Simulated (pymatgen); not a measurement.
# Simulated X-ray powder pattern of Na₂MoO₄

Na₂MoO₄ (space group Fd3̄m, No. 227), a = 9.109 Å. The X-ray powder pattern was calculated from the crystal structure from 5° to 90° for Cu Kα₁ radiation (1.5406 Å) (kinematic theory, neutral, spherical atoms, the atoms at rest). Lines under 0.5 % of the strongest are left out. Each line is drawn as a peak 0.34° wide.

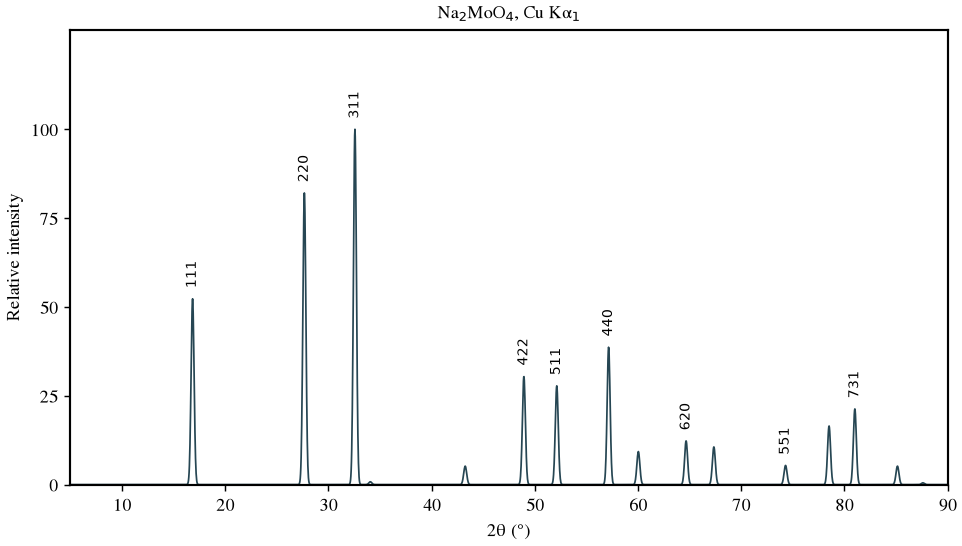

The strongest line is (311) at 2θ = 32.58°, which by Bragg's law belongs to a spacing of 2.746 Å. The next strongest, (220) at 27.68°, reaches 82 % of it. (311) gathers 24 equivalent planes, which helps it to its height in a powder. Towards low angles the pattern ends with (111) at 16.84°, from planes 5.259 Å apart. Mixed indices such as (100) or (110) don't occur, because the cell is face-centred.

Measured cost: 1.6 s on 1 thread of Arm Neoverse V2, shared host (pymatgen, X-ray powder pattern, Na2MoO4).
